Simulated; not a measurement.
## Run report: C6H15BrSn, single-point calculation

System: C6H15BrSn.
Method: UKS B3LYP/def2-SVP.

Some settings of this run were made unusual or wrong on purpose. The geometry comes from this level: PBE-D4/def2-SVP. Figures and captions count atoms from 1; the log counts them from 0 in places.

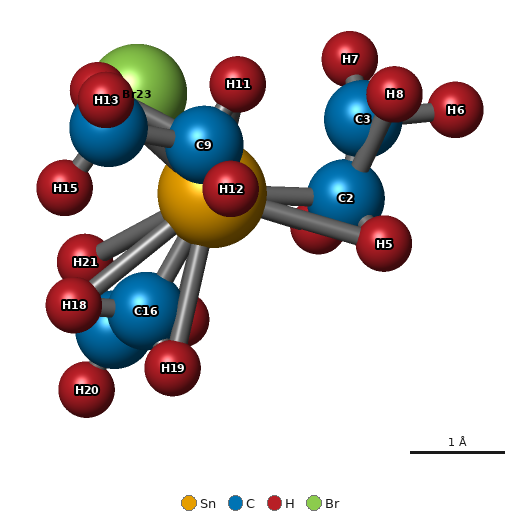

The input geometry (ball-and-stick view, seen at a tilt; atoms are numbered from 1 in the order of the input). Sticks mark near contacts. Bond lengths as drawn: Br–Sn 1.57 Å, C–C 0.86 to 1.17 Å, C–H 0.67 to 1.35 Å, C–Sn 1.32 to 1.53 Å and H–Sn 1.64 to 2.04 Å.

**Input**
```yaml
crystal:
  periodic: [false, false, false]
  atoms:
    - {symbol: Sn, position_ang: [-0.015016, -0.024926, 0.010317]}
    - {symbol: C, position_ang: [-0.232919, -0.066605, 1.525474]}
    - {symbol: C, position_ang: [0.043083, -0.870380, 1.676187]}
    - {symbol: H, position_ang: [-0.986431, 0.062790, 1.406282]}
    - {symbol: H, position_ang: [0.168114, 0.514742, 1.831030]}
    - {symbol: H, position_ang: [-0.081738, -1.032235, 2.719670]}
    - {symbol: H, position_ang: [-0.289251, -1.604572, 1.630718]}
    - {symbol: H, position_ang: [0.692843, -0.993759, 1.864398]}
    - {symbol: C, position_ang: [1.228780, -0.251435, -0.370264]}
    - {symbol: C, position_ang: [1.526701, -0.337189, -1.488297]}
    - {symbol: H, position_ang: [1.443374, -0.872386, -0.037517]}
    - {symbol: H, position_ang: [1.582550, 0.308007, -0.183481]}
    - {symbol: H, position_ang: [2.263758, -0.461226, -1.691271]}
    - {symbol: H, position_ang: [1.096072, -0.849933, -1.485227]}
    - {symbol: H, position_ang: [1.113970, 0.234020, -1.886536]}
    - {symbol: C, position_ang: [-0.617350, 1.135594, -0.599733]}
    - {symbol: C, position_ang: [-1.787074, 1.064886, -0.663728]}
    - {symbol: H, position_ang: [-0.458848, 1.132094, -1.431395]}
    - {symbol: H, position_ang: [-0.461684, 1.789963, -0.368018]}
    - {symbol: H, position_ang: [-2.122391, 1.647588, -0.904478]}
    - {symbol: H, position_ang: [-1.746229, 0.341742, -0.974059]}
    - {symbol: H, position_ang: [-1.762069, 0.937936, 0.064625]}
    - {symbol: Br, position_ang: [-0.742489, -1.271394, -0.598486]}
basis:
  gaussian: {orbitals: def2-SVP, nuclear_model: gaussian, point_charges: [{charge: 2.00, position_ang: [6.093, 0.471, 0.937]}]}
magnetization: {spin_polarized: true, initial_magnetization: 0}
hamiltonian: {xc: {name: B3LYP}}
scf: {omitted_lower_state_checks: [starts]}
output: {forces: true}
```

Hardware: 4 threads of Arm Neoverse V1, 23 GiB of memory available, shared host.

Launched with:
```bash
dft run in.yaml --threads 4 --pin off --events-out ev --progress --plain --max-ram 6963MiB
```

**Log**
```
Functional definition: B3LYP
  name "B3LYP"
  cite "Stephens, Devlin, Chabalowski & Frisch, J. Phys. Chem. 98, 11623 (1994) doi:10.1021/j100096a001"
  cite "Becke, Phys. Rev. A 38, 3098 (1988) doi:10.1103/PhysRevA.38.3098"
  cite "Lee, Yang & Parr, Phys. Rev. B 37, 785 (1988) doi:10.1103/PhysRevB.37.785"
  cite "Vosko, Wilk & Nusair, Can. J. Phys. 58, 1200 (1980) doi:10.1139/p80-159"
  parameter a0 = 0.2
  parameter ax = 0.72
  parameter ac = 0.81
  exchange = (1 - a0 - ax)*slater_x + ax*b88_x + a0*exact_x
  correlation = (1 - ac)*vwn_rpa_c + ac*lyp_c
these checks for a lower state are left out or cut short: starts
2279 factors; integrals over basis functions are off by at most 6.2e-4 eV
mean field evaluation 1: about -82093.8884 eV, gradient 1.3e2 eV
mean field evaluation 2: about -81963.8918 eV, gradient 2.1e2 eV
mean field evaluation 4: about -82158.5954 eV, gradient 1.8e1 eV
mean field evaluation 8: about -82160.2955 eV, gradient 1.3e0 eV
mean field evaluation 16: about -82160.3032 eV, gradient 7.5e-4 eV
mean field -82160.30322410 eV, -3019.3354532321 hartree, gradient 8.0e-5 eV, S^2 0.000000; 0 other end points of the search recorded, 0 dependent functions left out
the calculation of the forces begins
reference -82160.30351265 eV, -3019.3354638361 hartree; 54, 54 occupied and 163, 163 virtual orbitals, 2279 factors
Total energy: -82160.30351265 eV, -3019.3354638361 hartree
Atom 0 at    -0.015016    -0.024926     0.010317 Å, force    -8.818838    52.096838    41.180003 eV/Å
Atom 1 at    -0.232919    -0.066605     1.525474 Å, force   -35.242388    94.116921    -2.839660 eV/Å
Atom 2 at     0.043083    -0.870380     1.676187 Å, force     5.648382   -93.984934    25.865587 eV/Å
Atom 3 at    -0.986431     0.062790     1.406282 Å, force   -28.530841     6.289176    -0.096336 eV/Å
Atom 4 at     0.168114     0.514742     1.831030 Å, force    13.833108    23.576127    12.338222 eV/Å
Atom 5 at    -0.081738    -1.032235     2.719670 Å, force    -0.571789    -3.128765     6.958193 eV/Å
Atom 6 at    -0.289251    -1.604572     1.630718 Å, force    -9.912288   -21.131174    -3.734578 eV/Å
Atom 7 at     0.692843    -0.993759     1.864398 Å, force    49.312327   -10.267001    11.373542 eV/Å
Atom 8 at     1.228780    -0.251435    -0.370264 Å, force    44.711733   -16.548724   -23.463005 eV/Å
Atom 9 at     1.526701    -0.337189    -1.488297 Å, force    22.889102    28.041264    -6.538162 eV/Å
Atom 10 at     1.443374    -0.872386    -0.037517 Å, force    12.692011   -30.220330    17.116730 eV/Å
Atom 11 at     1.582550     0.308007    -0.183481 Å, force    27.676962    39.098739    15.737641 eV/Å
Atom 12 at     2.263758    -0.461226    -1.691271 Å, force    27.636911    -4.851117    -8.413298 eV/Å
Atom 13 at     1.096072    -0.849933    -1.485227 Å, force   -33.145916   -45.272791    -7.140136 eV/Å
Atom 14 at     1.113970     0.234020    -1.886536 Å, force   -10.062761    16.298777   -13.396670 eV/Å
Atom 15 at    -0.617350     1.135594    -0.599733 Å, force    -6.912408     9.392503   -22.430506 eV/Å
Atom 16 at    -1.787074     1.064886    -0.663728 Å, force    -4.810716    -7.289864    -7.626342 eV/Å
Atom 17 at    -0.458848     1.132094    -1.431395 Å, force     5.736766     1.366125   -17.201746 eV/Å
Atom 18 at    -0.461684     1.789963    -0.368018 Å, force    10.672730    40.136146    13.938119 eV/Å
Atom 19 at    -2.122391     1.647588    -0.904478 Å, force   -21.547480    34.046641   -15.131653 eV/Å
Atom 20 at    -1.746229     0.341742    -0.974059 Å, force    -5.312389   -22.356875   -12.108833 eV/Å
Atom 21 at    -1.762069     0.937936     0.064625 Å, force    -6.237102    -5.285196    35.839672 eV/Å
Atom 22 at    -0.742489    -1.271394    -0.598486 Å, force   -49.679746   -84.045214   -40.208265 eV/Å
Dipole moment:    -0.136650     0.656393    -0.108933 e Å
Checks for a lower state left out: starts
```

**What the run reported**

| quantity | value |
| --- | --- |
| outcome | converged |
| total energy | −82160.3035 eV |
| SCF solution under orbital rotations | stable |
| largest force (length of the vector) | 105.586 eV/Å |
| dipole moment | 3.26 D |
| wall time | 24 s (CPU time 82 s) |
| peak memory | 1.3 GiB |

**What went wrong**

This input holds a deliberate fault: squeeze. The program still converged, but the numbers can't be taken as results for the intended system.
